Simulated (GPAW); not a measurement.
**GaN (P6_3mc): one start, several treatments of the self-energy**

Wanted: the gap of GaN (P6_3mc) under several approximations, with cost.

Main program and level: GPAW 26.7.0; PBE and many-body steps on it, plane waves.

The database entry behind the starting cell differs from later determinations by our own check (about 0.3 % short, ideal inner coordinate), so it need not match the best structure at ambient conditions.

## Step 1: Starting point

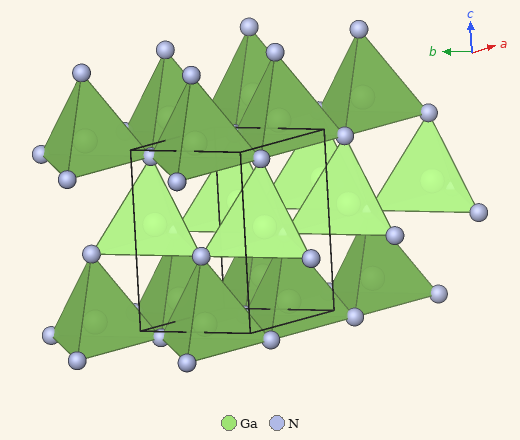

Start, viewed from a free direction; gallium green, nitrogen light blue. 3×2×1 cells are drawn. Some periodic images of atoms are drawn too.

Coordinates:

```xyz
4
Lattice="3.1800 0.0000 0.0000 -1.5900 2.7540 0.0000 0.0000 0.0000 5.1660" Properties=species:S:1:pos:R:3 pbc="T T T"
Ga    0.0000    1.8360    0.0000
Ga    1.5900    0.9180    2.5830
N     0.0000    1.8360    1.9373
N     1.5900    0.9180    4.5203
```

The cell and positions come from the Crystallography Open Database and are kept as given unless a step says otherwise.

## Step 2: Empty states on the mesh, 6×6×4 mesh, 153 bands

This step: GPAW 26.7.0; DFT, PBE, plane waves, PAW.

The sums over transitions need many empty states on a uniform mesh; this step solves for them.

run.py

```python
import json
import numpy as np
from gpaw.mpi import world
from gpaw import GPAW

calc = GPAW('gs.gpw').fixed_density(kpts={'size': (6, 6, 4), 'gamma': True},
    parallel={'domain': 1, 'band': 1},
    txt='nscf.txt')
calc.diagonalize_full_hamiltonian(nbands=153)
calc.write('full.gpw', mode='all')
res = {}
kpts = calc.get_ibz_k_points()
res['kpts'] = kpts
res['eigenvalues'] = [calc.get_eigenvalues(kpt=k) for k in range(len(kpts))]
res['n_electrons'] = calc.get_number_of_electrons()

if world.rank == 0:
    with open('result.json', 'w') as f:
        json.dump(res, f, default=lambda x: x.tolist())
```

Launch:

```sh
> mpirun -n 4 gpaw python run.py
```

Numbers of over 12 decimals in the logs are rounded to 6 here.

The log of the run:

```text
Diagonalizing LCAO Hamiltonian
Converting LCAO to pw mode
convergence criteria:
- Maximum integral of absolute [eigenst]ate change: 4e-08 eV^2 / valence electron
maximum number of iterations: 100

SCF iterations
|iter     |     time |      energy | eigst |  dens |
|iter:   1|  |             | +0.74 |       |
|iter:   2|  |             | -0.92 |       |
|iter:   3|  |             | -2.01 |       |
[...]
|iter:   7|  |             | -6.37 |       |
|iter:   8|  |             | -7.24 |       |
|iter:   9|  |             | -8.07c|       |
SCF steps: 9
  __  _  _
 | _ |_)|_||  |
 |__||  | ||/\| - 26.7.0

Input parameters:
  mode=PW(ecut=600.0),
  convergence={'density': 1e-06, 'bands': -3},
  gpts=array([18, 18, 30]),
  kpts=MonkhorstPack(size=(6, 6, 4), gamma=True),
  maxiter=100,
  nbands=16,
  occupations=Occupations(name='fermi-dirac', width=0.001, fixmagmom=False),
  parallel={'domain': 1, 'band': 1},
  xc=XC(name='PBE')
Matrix size: 1521x1521
# Writing to full.gpw (mode='all')
  [... matrices ...]

timing:  # [seconds]
  Total: 27.537  # ━━━━━━━━━━━━━━━━━━━━━━━━━━━━━━━━━━━━━━━━━━━━━━━━━━━━━━━━━━
```

It took 33 s on 4 MPI ranks of Arm Neoverse V1, shared host; peak memory 1.4 GiB.

This step gave:

```yaml
gap: 2.050 eV
k_of_the_valence_top: 0, 0, 0
k_of_the_conduction_bottom: 0, 0, 0
least_direct_gap: 2.050 eV
k_points_computed: 24
lowest_point_of_the_top_converged_band_above_the_valence_top: 112.8503 eV
```

On this mesh the gap is 2.050 eV.

## Step 3: G0W0, Godby-Needs plasmon pole

G0W0 replaces the xc potential by the self-energy, built once from these orbitals. Only a window of levels is corrected, while the sums run over the empty bands that the input names.

This step: G0W0 with a vertex from the rALDA kernel on PBE, plane waves, PAW.

run.py

```python
import json
import numpy as np
from gpaw.mpi import world
from gpaw.response.g0w0 import G0W0

gw = G0W0('full.gpw',
    filename='gw',
    kpts=[0],
    bands=(6, 10),
    ecut=125,
    nbands=143,
    integrate_gamma='WS',
    ppa=True,
    xc='rALDA',
    fxc_mode=None,
    fxc_modes=['GWP', 'GWS', 'GWG'],
    do_GW_too=True)
gw.calculate()
res = {mode: {k: v for k, v in r.items() if k != 'sigma_eskwn'}
       for mode, r in gw.all_results.items()}

if world.rank == 0:
    with open('result.json', 'w') as f:
        json.dump(res, f, default=lambda x: x.tolist())
```

Launch:

```sh
> mpirun -n 4 gpaw python run.py
```

The log of the run:

```text
Using integrator: PointIntegrator
FrequencyGridDescriptor(from 0.000+0.000j to 0.000+27.211j eV, 2 points)
Nonperiodic BCs:  [False False False]
Using integrator: PointIntegrator
FrequencyGridDescriptor(from 0.000+0.000j to 0.000+27.211j eV, 2 points)
Nonperiodic BCs:  [False False False]
  ___  _ _ _
 |   || | | |
 | | || | | |
 |__ ||_____|
 |___|

BZ k-points: Symmetries present (total): 6

  [... matrices ...]
144 k-points: 6 x 6 x 4 Monkhorst-Pack grid + [1/12,1/12,1/8]
24 k-points in the irreducible part of the Brillouin zone
       k-points in crystal coordinates                weights
   0:     0.00000000    0.00000000    0.00000000          1/144
   1:     0.00000000    0.00000000    0.25000000          2/144
   2:     0.00000000    0.00000000    0.50000000          1/144
   3:     0.16666667    0.00000000   -0.25000000          6/144
   4:     0.16666667    0.00000000    0.00000000          6/144
   5:     0.16666667    0.00000000    0.25000000          6/144
   6:     0.16666667    0.00000000    0.50000000          6/144
   7:     0.33333333   -0.16666667    0.00000000          6/144
   8:     0.33333333   -0.16666667    0.25000000         12/144
   9:     0.33333333   -0.16666667    0.50000000          6/144
          ...
  23:     0.50000000    0.50000000    0.50000000          3/144

Distributing spins, k-points and bands (1 x 1 x 4) over 4 processes
Number of blocks: 1

Quasi particle states:
k-points (IBZ indices): [0]
Band range: (6, 10)
  [... matrices ...]
Computational parameters:
Plane wave cut-off: 125 eV
Number of bands: 143
Coulomb cutoff: None
Broadening: 0.1 eV

fxc modes: GW, GWG, GWP, GWS
Kernel: rALDA
Using Godby-Needs plasmon-pole approximation:
  Fitting energy: i*E0, E0 = 1.000 Hartree
Summing all q:

Calculating screened Coulomb potential
No Coulomb truncation
FrequencyGridDescriptor(from 0.000+0.000j to 0.000+27.211j eV, 2 points)
Removing empty qpoint cache files...

Calculating chi0 body with:
    Ground state adapter containing:
    Number of spins: 1
    Number of kpoints: 144
    Number of irreducible kpoints: 24
    Number of completely occupied states: 8
    Number of partially occupied states: 8
    Occupied states memory: 1.1865234375 M / cpu

    Linear response parametrization:
    q_c: [1.3877787807814457e-17, 1.3877787807814457e-17, 0.0]
    Number of frequency points: 2
    Planewave cutoff: 125.0
    Number of bands: 143
    Number of planewaves: 135
    Broadening (eta): 1e-06
    comm.size: 4
    kncomm.size: 4
    blockcomm.size: 1

    Memory estimate of potentially large arrays:
        chi0_wGG: 0.556183 M / cpu
Integrating chi0 body.

Symmetries of q_c:
    Direct symmetries (Uq -> q): 6
    Indirect symmetries (TUq -> q): 6
In total 12 allowed symmetries.

  [... matrices ...]
24 groups of equivalent kpoints. 83.333333% reduction.

Integral kind: response function
Integrating chi0 head and wings.

Symmetries of q_c:
    Direct symmetries (Uq -> q): 6
    Indirect symmetries (TUq -> q): 6
In total 12 allowed symmetries.

  [... matrices ...]
24 groups of equivalent kpoints. 83.333333% reduction.

Integral kind: response function wings
Calculating rALDA kernel at 125.0 eV cutoff
q point 0 complete
q point 1 complete
q point 2 complete
q point 3 complete
q point 4 complete
q point 5 complete
[...]
q point 9 complete
q point 10 complete
q point 11 complete
[... the further q-points ...]

Results:
f:      Occupation numbers
eps:     KS-eigenvalues [eV]
vxc:     KS vxc [eV]
exx:     Exact exchange [eV]
sigma:   Self-energies [eV]
dsigma:  Self-energy derivatives
Z:       Renormalization factors
qp:      QP-energies [eV]

k-point 0 (0): (0.000, 0.000, 0.000)                GWP
band       f     eps     vxc     exx   sigma  dsigma       Z      qp
                                                                  GWP
   6   1.000   6.574 -19.044 -22.397   2.778  -0.293   0.773   6.129
   7   1.000   6.574 -19.044 -22.397   2.778  -0.293   0.773   6.129
   8   0.000   8.624 -15.767 -11.504  -3.196  -0.238   0.808   9.485
   9   0.000  10.965 -15.203 -10.099  -3.924  -0.223   0.818  11.929
                                                                  GWS
   6   1.000   6.574 -19.044 -22.397   2.863  -0.254   0.797   6.184
   7   1.000   6.574 -19.044 -22.397   2.863  -0.254   0.797   6.184
[...]
GWG
[...]
GW
[...]
7   1.000   6.574 -19.044 -22.397   2.715  -0.275   0.785   6.073
   8   0.000   8.624 -15.767 -11.504  -3.126  -0.225   0.816   9.552
   9   0.000  10.965 -15.203 -10.099  -3.809  -0.212   0.825  12.033
```

Elapsed: 6.7 min, on 4 MPI ranks; peak memory 2.9 GiB; 27 min of CPU time.

Numbers from this step:

| Quantity | Value |
| --- | --- |
| gap with the vertex in the polarisability | 3.356 eV |
| gap with the vertex in the self-energy | 3.629 eV |
| gap with the vertex in both | 3.507 eV |
| G0W0 gap on the points computed | 3.479 eV |
| least direct G0W0 gap on the computed points | 3.479 eV |
| Z at the valence top | 0.7846 |
| Z at the conduction bottom | 0.8165 |
| starting gap on the mesh | 2.050 eV |
| k of the valence top | 0, 0, 0 |
| k of the conduction bottom | 0, 0, 0 |

The gap on the mesh goes from 2.05 eV to 3.48 eV, a correction of +1.43 eV.

## Step 4: G0W0 with rALDA vertex

Changes to run.py since step 3:

```diff
@@ -9,4 +9,4 @@
     bands=(6, 10),
-    ecut=125,
-    nbands=143,
+    ecut=75,
+    nbands=66,
     integrate_gamma='WS',
@@ -14,5 +14,3 @@
     xc='rALDA',
-    fxc_mode=None,
-    fxc_modes=['GWP', 'GWS', 'GWG'],
-    do_GW_too=True)
+    fxc_mode='GWG')
 gw.calculate()
```

Launch:

```sh
> mpirun -n 4 gpaw python run.py
```

The log of the run:

```text
Using integrator: PointIntegrator
FrequencyGridDescriptor(from 0.000+0.000j to 0.000+27.211j eV, 2 points)
Nonperiodic BCs:  [False False False]
Using integrator: PointIntegrator
FrequencyGridDescriptor(from 0.000+0.000j to 0.000+27.211j eV, 2 points)
Nonperiodic BCs:  [False False False]
  ___  _ _ _
 |   || | | |
 | | || | | |
 |__ ||_____|
 |___|

BZ k-points: Symmetries present (total): 6

  [... matrices ...]
144 k-points: 6 x 6 x 4 Monkhorst-Pack grid + [1/12,1/12,1/8]
24 k-points in the irreducible part of the Brillouin zone
       k-points in crystal coordinates                weights
   0:     0.00000000    0.00000000    0.00000000          1/144
   1:     0.00000000    0.00000000    0.25000000          2/144
   2:     0.00000000    0.00000000    0.50000000          1/144
[...]
9:     0.33333333   -0.16666667    0.50000000          6/144
          ...
  23:     0.50000000    0.50000000    0.50000000          3/144

Distributing spins, k-points and bands (1 x 1 x 4) over 4 processes
Number of blocks: 1

Quasi particle states:
k-points (IBZ indices): [0]
Band range: (6, 10)
  [... matrices ...]
Computational parameters:
Plane wave cut-off: 75 eV
Number of bands: 66
Coulomb cutoff: None
Broadening: 0.1 eV

fxc modes: GWG
Kernel: rALDA
Using Godby-Needs plasmon-pole approximation:
  Fitting energy: i*E0, E0 = 1.000 Hartree
Summing all q:

Calculating screened Coulomb potential
No Coulomb truncation
FrequencyGridDescriptor(from 0.000+0.000j to 0.000+27.211j eV, 2 points)
Removing empty qpoint cache files...

Calculating chi0 body with:
    Ground state adapter containing:
    Number of spins: 1
    Number of kpoints: 144
    Number of irreducible kpoints: 24
    Number of completely occupied states: 8
    Number of partially occupied states: 8
    Occupied states memory: 1.1865234375 M / cpu

    Linear response parametrization:
    q_c: [1.3877787807814457e-17, 1.3877787807814457e-17, 0.0]
    Number of frequency points: 2
    Planewave cutoff: 75.0
    Number of bands: 66
    Number of planewaves: 67
    Broadening (eta): 1e-06
    comm.size: 4
    kncomm.size: 4
    blockcomm.size: 1

    Memory estimate of potentially large arrays:
        chi0_wGG: 0.136993 M / cpu
Integrating chi0 body.

Symmetries of q_c:
    Direct symmetries (Uq -> q): 6
    Indirect symmetries (TUq -> q): 6
In total 12 allowed symmetries.

  [... matrices ...]
24 groups of equivalent kpoints. 83.333333% reduction.

Integral kind: response function
Integrating chi0 head and wings.

Symmetries of q_c:
    Direct symmetries (Uq -> q): 6
    Indirect symmetries (TUq -> q): 6
In total 12 allowed symmetries.

  [... matrices ...]
24 groups of equivalent kpoints. 83.333333% reduction.

Integral kind: response function wings
Calculating rALDA kernel at 75.0 eV cutoff
q point 0 complete
q point 1 complete
q point 2 complete
[...]
q point 10 complete
q point 11 complete
[... the further q-points ...]

Results:
f:      Occupation numbers
eps:     KS-eigenvalues [eV]
vxc:     KS vxc [eV]
exx:     Exact exchange [eV]
sigma:   Self-energies [eV]
dsigma:  Self-energy derivatives
Z:       Renormalization factors
qp:      QP-energies [eV]

k-point 0 (0): (0.000, 0.000, 0.000)                GWG
band       f     eps     vxc     exx   sigma  dsigma       Z      qp
                                                                  GWG
   6   1.000   6.574 -19.044 -22.397   3.235  -0.263   0.792   6.481
   7   1.000   6.574 -19.044 -22.397   3.235  -0.263   0.792   6.481
   8   0.000   8.624 -15.767 -11.504  -2.780  -0.208   0.828   9.852
   9   0.000  10.965 -15.203 -10.099  -3.415  -0.200   0.834  12.372
```

The job ended after 1.9 min (4 MPI ranks; peak memory 1.7 GiB; 7.7 min of CPU time).

Numbers from this step:

```
quasiparticle gap on the points computed              : 3.371 eV
least direct quasiparticle gap on the computed points : 3.371 eV
Z at the valence top                                  : 0.7918
Z at the conduction bottom                            : 0.8276
starting gap on the mesh                              : 2.050 eV
k of the valence top                                  : 0, 0, 0
k of the conduction bottom                            : 0, 0, 0
```

Against G0W0 in GPAW (6×6×4 mesh, 143 bands, screening to 125 eV, Godby-Needs plasmon pole), the gap moves by −0.108 eV.

## Step 5: Side by side

Times are wall times on 4 MPI ranks of Arm Neoverse V1, shared host, good to a factor of about two.

| run | mesh | bands | screening cutoff (eV) | DFT gap (eV) | gap on the mesh (eV) | direct (eV) | time |
| --- | --- | --- | --- | --- | --- | --- | --- |
| G0W0, Godby-Needs plasmon pole | 6×6×4 | 143 | 125 | 2.050 | 3.479 | 3.479 | 6.7 min |
| G0W0 with rALDA vertex | 6×6×4 | 66 | 75 | 2.050 | 3.371 | 3.371 | 1.9 min |

## Step 6: Outcome

```
G0W0, Godby-Needs plasmon pole : 3.479 eV
G0W0 with rALDA vertex         : 3.371 eV
known limits                   : not at the basis limit; no spin-orbit coupling
```

In words: G0W0 with rALDA vertex: −0.108 eV against G0W0, Godby-Needs plasmon pole, at other bands or cutoff, so not like for like. With the rALDA kernel as a vertex the gap is 3.36 eV (in the polarisability), 3.63 eV (in the self-energy) and 3.51 eV (in both), against 3.48 eV without. Bands and cutoff are finite, so the gap is not at the basis limit. The miss can reach some tenths of an eV and take either sign; the mesh is an error of its own. These stock PAW sets were not made for GW; the filled d or f shell of Ga lies in the frozen core, which bears on start and correction. In the G0W0 runs levels were corrected at 1 k point alone, so a gap called «on the mesh» is the least over those, and an edge elsewhere would be missed. The many-body steps are scalar-relativistic: spin-orbit coupling is not in them.

[Paths, hosts, dates, memory and timing lines, banners, echoed tables and standing remarks are left out of the program output.]

[Logs are printed without paths, hosts, clocks, repeated set-up lines and the standing remarks that a program may print on its own settings, such as how far it seeks lower states.]

[Runs of the session that timed out or met a known fault of the program may be left out.]

[Hosts, paths, dates, database ids (printed as entryN), source tags and the programs' standing remarks are cut or masked in the printed files.]
